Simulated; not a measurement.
## Single-point calculation, with input and output: TaO₂

System: TaO₂ (6 atoms in the cell).
Method: DFT, PBE, plane waves, PAW, Ueff = 20 eV on Ta d, no spin polarisation.

The structure derives from a Materials Project entry. Some settings of this run were made unusual or wrong on purpose. Figures and captions count atoms from 1; the log counts them from 0 in places.

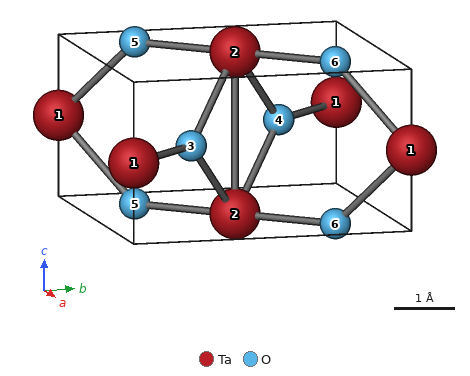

The structure (ball-and-stick view of the cell of the calculation, seen slightly off an axis; atoms are numbered from 1 in the order of the input).

**The input**
```yaml
crystal:
  lattice:
    - [4.8542055493, 0.0, 0.0]
    - [0.0, 4.8542055493, 0.0]
    - [0.0, 0.0, 2.7738150812]
  atoms:
    - { symbol: Ta, position: [0.0, 0.0, 0.5] }
    - { symbol: Ta, position: [0.5, 0.5, 0.0] }
    - { symbol: O, position: [0.7158494597, 0.2841505403, 0.5] }
    - { symbol: O, position: [0.2841505403, 0.7158494597, 0.5] }
    - { symbol: O, position: [0.2158494597, 0.2158494597, 0.0] }
    - { symbol: O, position: [0.7841505403, 0.7841505403, 0.0] }
basis:
  ecutwfc: 420
kpoints:
  mp_grid: { grid: [8, 8, 12] }
hamiltonian:
  xc: pbe
  hubbard: { sites: [{ species: Ta, l: d, u_eff: 20.0 }] }
scf:
  occupations: { method: gaussian, width: 0.1 }
  max_iter: 100
output:
  forces: true
  eigenvalues: true
  stress: true
```

Command:
```bash
dft run input.yaml --threads 1 --pin off --max-ram 2560MiB --backend cpu --events-out ev --progress --plain --runs-dir out
```

**The program's output**
```
Ta: projections on atomic orbitals take those of the free atom [Kr 4d10 4f14] 5s2 5p6 5d3 6s2, of charge +0.00 (hamiltonian.pseudopotentials.projection_atoms); the dataset's partial waves leave at most 6.0e-5 of an orbital's norm unspanned inside its sphere
O: projections on atomic orbitals take those of the free atom [He] 2s2 2p4, of charge +0.00 (hamiltonian.pseudopotentials.projection_atoms); the dataset's partial waves leave at most 1.9e-8 of an orbital's norm unspanned inside its sphere
Engine: dft, aarch64-unknown-linux-gnu
Pseudopotentials: kind: paw
Pseudopotential: Ta, paw, valence charge 13, recommended cutoff 420 eV (normal), Ta.paw
Pseudopotential: O, paw, valence charge 6, recommended cutoff 420 eV (normal), O.paw
Functional definition: PBE
  parameter kappa = 0.804
  parameter beta = 0.06672455060314922
  exchange = pbe_x(kappa = kappa, mu = beta*pi^2/3)
  correlation = pbe_c(beta = beta)
Crystal: 6 atoms, lattice volume = 65.360 Å³
Basis set: ecut = 420 eV, 1293 PW (Γ), exchange–correlation on 72×72×40 points (8 copies of the dense FFT grid, shifted against one another)
Bands: 31, of which v1, the nominal top of the filled ones, is band 25 counted from 1 (24 counted from 0)
Symmetry: 16 space group operations
Space group: P42/mnm (ITA 136), of the structure as read, at distance tolerance 4.0e-5 Å
k-points: 105 of 768
Non-local potential: Ta, projectors of the file, l = 0: 3, l = 1: 2, l = 2: 2, l = 3: 1
Non-local potential: O, projectors of the file, l = 0: 2, l = 1: 2, l = 2: 1
PAW form: soft (Blöchl's): semilocal exchange-correlation on the pseudo side does not see the compensation charge
PAW one-centre angular grid: Ta, 590 points (default); XC on 64 Gauss nodes
PAW one-centre angular grid: O, 110 points (default); XC on 64 Gauss nodes
Initial density: superposition of atomic densities (chi_scale 0.1, normalization cell, long waves of neutral atoms under a Hubbard term (reshape's long-wave potential 0.00 eV rms, cloud 2.36 Å wide))
Initial wavefunctions: pseudopotential atomic-orbital guess
Functional: x = pbe(κ = 0.804, μ = 0.2195149727645171), c = pbe(β = 0.06672455060314922)
SCF iter   1: F=—  HF=-22099.595217 eV  |F-HF|=—  |Δ(HF+E_count)|=         —  Δρ=1.20e-1  dr2=8.33e0  ethr=3.10e-3  ⟨swp⟩=6.0  Hψ=14329  notcnv=0  defer=2
preconditioner: auto → Kerker (q_TF=auto, 2.609 Å⁻¹)  [metal: Δε(μ)=0.015 eV  Ē_g=14.342 eV  σ=0.100 eV  W_gap=0.08  n_scr=22 (ndim 8)  ℏωp=26.8 eV  f_vac=0.000  D(μ)=2.32/eV (n_scr^D=10)]
SCF iter   2: F=—  HF=-22100.270521 eV  |F-HF|=—  |Δ(HF+E_count)|=   6.75e-1  Δρ=5.77e-2  dr2=1.51e0  ethr=3.10e-3  ⟨swp⟩=2.9  Hψ=6634  notcnv=0  defer=116
SCF iter   3: F=—  HF=-22103.063994 eV  |F-HF|=—  |Δ(HF+E_count)|=    2.79e0  Δρ=1.97e-2  dr2=1.90e-1  ethr=3.02e-3  ⟨swp⟩=3.7  Hψ=7212  notcnv=0  defer=152
SCF iter   4: F=—  HF=-22103.406771 eV  |F-HF|=—  |Δ(HF+E_count)|=   3.43e-1  Δρ=9.55e-3  dr2=5.56e-2  ethr=3.80e-4  ⟨swp⟩=3.3  Hψ=6793  notcnv=0  defer=188
SCF iter   5: F=—  HF=-22103.465439 eV  |F-HF|=—  |Δ(HF+E_count)|=   5.87e-2  Δρ=4.56e-3  dr2=9.38e-3  ethr=1.11e-4  ⟨swp⟩=3.0  Hψ=7574  notcnv=0  defer=187
SCF iter   6: F=—  HF=-22103.485757 eV  |F-HF|=—  |Δ(HF+E_count)|=   2.03e-2  Δρ=1.80e-3  dr2=1.31e-3  ethr=1.88e-5  ⟨swp⟩=3.2  Hψ=7101  notcnv=0  defer=187
SCF iter   7: F=—  HF=-22103.495753 eV  |F-HF|=—  |Δ(HF+E_count)|=   1.00e-2  Δρ=9.34e-4  dr2=6.27e-4  ethr=2.62e-6  ⟨swp⟩=3.6  Hψ=7744  notcnv=0  defer=184
SCF iter   8: F=—  HF=-22103.497267 eV  |F-HF|=—  |Δ(HF+E_count)|=   1.51e-3  Δρ=3.07e-4  dr2=6.39e-5  ethr=1.25e-6  ⟨swp⟩=3.1  Hψ=6954  notcnv=0  defer=184
SCF iter   9: F=—  HF=-22103.497369 eV  |F-HF|=—  |Δ(HF+E_count)|=   1.02e-4  Δρ=8.96e-5  dr2=6.04e-6  ethr=1.28e-7  ⟨swp⟩=3.2  Hψ=6943  notcnv=0  defer=186
SCF iter  10: F=—  HF=-22103.497377 eV  |F-HF|=—  |Δ(HF+E_count)|=   8.06e-6  Δρ=2.48e-5  dr2=7.24e-7  ethr=1.21e-8  ⟨swp⟩=3.1  Hψ=5856  notcnv=0  defer=186
SCF iter  11: F=-22103.497378 eV  HF=-22103.497378 eV  |F-HF|=1.27e-8  |Δ(HF+E_count)|=   5.91e-7  Δρ=1.01e-5  dr2=7.58e-8  ethr=2.00e-10  ⟨swp⟩=13.0  Hψ=21190  notcnv=0
SCF 1 converged in 11 iterations: F = -22103.497378 eV  dr2 = 7.58e-8
  greatest PAW one-centre occupation: 0.999 electrons in one spin orbital (limit 2), on the Ta atom at site 1 (counted from 0), in its partial waves of l = 0
```

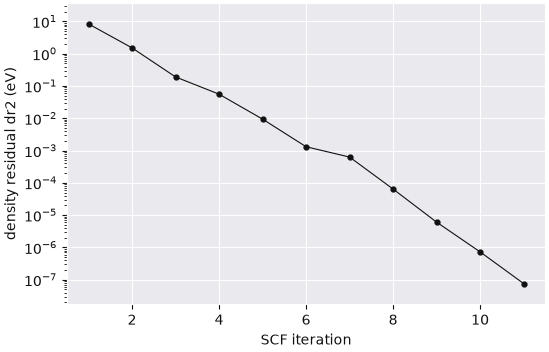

Convergence of the self-consistent field: density residual dr2 against the SCF iteration. The residual falls at every step.

```
SCF converged after 11 iterations
Free energy (F): -22103.497378 eV
Harris-Foulkes:  -22103.497378 eV  (|F-HF|=1.27e-8)
Internal energy: -22103.493423 eV  (E = F + TS)
E sigma→0 (E₀):  -22103.495400 eV
Entropy (-TS):   -0.003955 eV (-0.659 meV/atom)
Fermi energy:    13.677131 eV
--- Per-component energies (eV) ---
  E_band       = -260.250420
  E_kinetic    = 1463.182386
  E_local      = -2724.989395  (includes V_loc(G=0)·N_el)
  E_nonlocal   = 221.545628
  E_hartree    = 970.912099
  E_xc         = -737.695726
  E_vxc        = -791.930271  (∫ρ·V_xc dr)
  E_hubbard    = 28.581819  (on-site DFT+U / exact-exchange correction)
  E_vhub       = 3.844201  (the Hubbard potential's part of the band-sum identity)
  E_paw        = -17430.372210  (= ΣΔE_a)
  E_vpaw       = -373.740837  (= ΣTr[D̂ρ^β])
  E_aug_tail   = 0.010373  (compensation charges beyond the density's cutoff)
  E_ewald      = -3894.668397
  E_smearing   = -0.003955  (= −TS)
  E_closure    = -0.000000  (closes the sum)
  Σ components = -22103.497378   (vs F -22103.497378, Δ=0.00e0)
--- Forces (eV/Å), atoms counted from 1 ---
  atom   1  Ta     0.00000000     0.00000000     0.00000000
  atom   2  Ta     0.00000000    -0.00000000     0.00000000
  atom   3  O     -0.35339424     0.35339424     0.00000000
  atom   4  O      0.35339424    -0.35339424     0.00000000
  atom   5  O     -0.35339424    -0.35339424     0.00000000
  atom   6  O      0.35339424     0.35339424     0.00000000
  max |Σ_I F_I| component: 1.11e-16 eV/Å
--- Stress (GPa, compression-positive) ---
       62.211624       0.000000       0.000000
        0.000000      62.211624       0.000000
        0.000000       0.000000      66.494623
  P = ⅓ Tr σ = 63.6393 GPa (636.393 kbar)
--- Band table (eV; the first three rows and the last of 105) ---
  k-point 0: bands = ["-55.6906", "-55.6883", "-22.7527", "-22.7527", "-21.8906", "-21.8906", "-21.5955", "-21.5595", "-5.8577", "-3.7086", "-3.5051", "-3.5051", "4.0661", "6.0514", "9.4268", "9.9649", "9.9649", "10.4984", "10.5493", "10.8113", "10.8113", "11.4597", "11.9045", "11.9045", "12.2737", "12.9971", "18.8692", "22.2501", "23.1508", "23.1508", "23.2735"]
  k-point 1: bands = ["-55.6822", "-55.6800", "-22.7384", "-22.7384", "-21.8719", "-21.8719", "-21.6838", "-21.6503", "-5.7533", "-3.6674", "-3.4584", "-3.4584", "4.3454", "6.2941", "9.4817", "9.8165", "9.8165", "9.9986", "10.4248", "10.8877", "10.8877", "11.8611", "11.8855", "11.8855", "12.1711", "12.9408", "19.2220", "22.4000", "23.2774", "23.3153", "23.5659"]
  k-point 2: bands = ["-55.6607", "-55.6602", "-22.7049", "-22.7049", "-21.9175", "-21.8889", "-21.8239", "-21.8239", "-5.4640", "-3.5611", "-3.3627", "-3.3627", "5.1114", "6.9466", "9.1228", "9.5211", "9.5211", "9.6432", "9.8737", "11.0220", "11.0220", "11.7907", "11.7907", "12.2834", "12.5576", "12.7682", "20.0846", "22.7469", "23.2620", "23.2620", "23.2949"]
  k-point 104: bands = ["-55.6103", "-55.6103", "-22.7410", "-22.7410", "-22.6131", "-22.6131", "-21.6585", "-21.6585", "-3.5344", "-3.5344", "-3.2651", "-3.2651", "6.6437", "6.6437", "9.0920", "9.0920", "9.2389", "9.2389", "9.4876", "9.4876", "11.6948", "11.6948", "12.1535", "12.1535", "16.4994", "16.4994", "21.1430", "21.1430", "23.5751", "23.5751", "23.7584"]
Occupation matrices written to [file]
```

**Outcome**

| quantity | value |
| --- | --- |
| outcome | converged |
| space group (tolerance 0.01 Å) | P4₂/mnm (136) |
| electrons treated | 50 |
| free energy | −22103.4974 eV |
| Fermi energy | 13.677 eV |
| gap on the k-point mesh | none (metallic) |
| pressure | 63.64 GPa |
| largest force (length of the vector) | 0.500 eV/Å |
| hardware | 1 thread of Arm Neoverse V1, 24 GiB of memory available, shared host |
| wall time | 24 s |
| peak memory | 0.57 GiB |

**Diagnosis**

This input holds a deliberate fault: an enormous or negative U (`hamiltonian.hubbard`). Such a U drives the occupations to unphysical values. The program still converged, but the numbers can't be taken as results for the intended system.
